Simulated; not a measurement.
# ZnO: vibrational heat capacity

Zincite (ZnO, space group P6₃mc, No. 186), with a = 3.187 Å and c = 5.153 Å. The phonons behind the curve were computed with LDA by density-functional perturbation theory on 3 × 3 × 2 wavevectors (a plane-wave cutoff of 420 eV and 9 × 9 × 6 k-points), at the computed lattice constants.

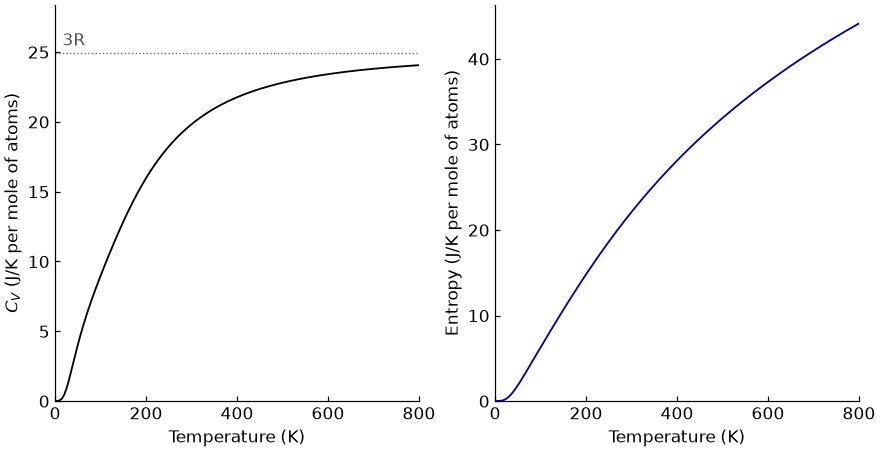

At 300 K the heat capacity is 19.8 J/K per mole of atoms, 79 % of the classical 3R = 24.9. Half of 3R is reached at 145 K and 90 % at 459 K. The highest phonon frequency is 562 cm⁻¹, which corresponds to 808 K: far below that temperature the stiffest modes are hardly excited. The vibrational entropy at 300 K is 22.1 J/K per mole of atoms. The calculation is harmonic and at constant volume, so a measured heat capacity at constant pressure lies somewhat higher at high temperature.

Run time: 4 min on 4 threads of Arm Neoverse V2, shared host (DFPT phonons, LDA, ZnO, 4 atoms, k-mesh 9×9×6, cutoff 420 eV, q-mesh 3×3×2).
